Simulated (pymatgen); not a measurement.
# SrRh₂P₂ seen with X-rays and with neutrons

SrRh₂P₂, tetragonal, space group I4/mmm (No. 139), a = 3.923 Å and c = 11.995 Å (computed by DFT). Both patterns were computed from this one structure by kinematic theory, for Cu Kα radiation (1.5418 Å) and neutrons of 1.1545 Å (nuclear scattering alone). The axis d doesn’t depend on the wavelength, so lines of the same planes stand at the same place.

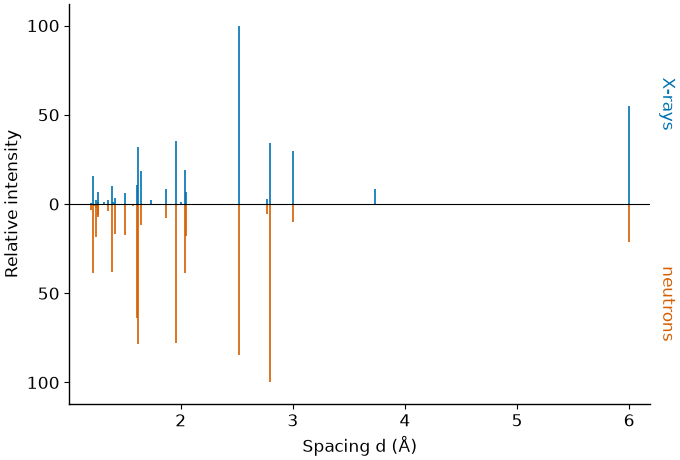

In the range that both cover, (112) (d = 2.518 Å) is the strongest line with X-rays and (103) (d = 2.800 Å) with neutrons. (103) goes from 34 % with X-rays to 100 % with neutrons. (002) goes from 55 % with X-rays to 21 % with neutrons. X-rays scatter from electrons, so Rh with 45 of them outweighs P with 15, and the atoms' scattering falls off towards small d. Neutrons scatter from nuclei, without such a fall-off, and with scattering lengths that have nothing to do with the number of electrons: 5.9 fm for Rh, 7.0 fm for Sr and 5.1 fm for P. The X-ray pattern was computed with B factors of 0.7 to 1.2 Å², the neutron pattern with B factors of 0.5 to 0.7 Å². Both patterns are scaled to their strongest line in the range shown; lines under about 0.5 % are missing. The structure is taken as given: this run doesn't tell whether it is the form that the compound takes at room conditions.

Wall times of the underlying runs (pymatgen, SrP2Rh2), all on 1 thread of Intel Xeon 6975P-C (Granite Rapids), shared host:

| run | wall time |
| --- | --- |
| X-ray powder pattern | 1.2 s |
| neutron powder pattern | 1.1 s |
